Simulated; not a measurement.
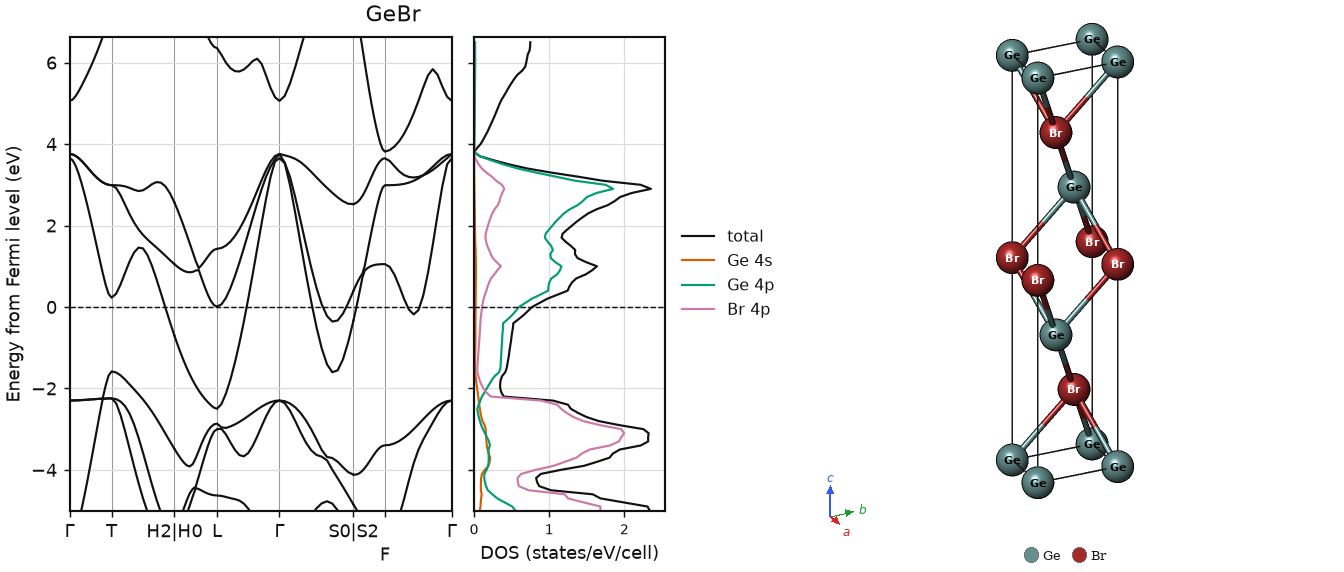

Write a caption that states what the plot shows.

Band structure and density of states of GeBr, space group R-3m, 2 atoms in the cell, beside the structure. Level of theory: DFT PBE, scalar-relativistic, plane waves, PAW, no spin polarisation, 24×24×24 k mesh. Energies are counted from the Fermi level. The partial curves are projected on Löwdin-orthogonalised atomic shells.

A metal: 2 bands cross the Fermi level along this path. The density of states at the Fermi level is about 0.8 per eV and cell (mean within 0.25 eV), or 0.4 per atom. By projected weight, the states within 0.3 eV of the Fermi level are Ge 4p (80 %) and Br 4p (15 %).

The structure is an invented one, so it need not be a known or stable phase.

Time and hardware: the PBE single point behind this (2 atoms in its input) took 4.6 min (wall time) on one thread of Intel Xeon at 2.5 GHz (Skylake/Cascade Lake), with a peak memory of 1.5 GiB. The host was shared, so the time is rough. The program was a development build.
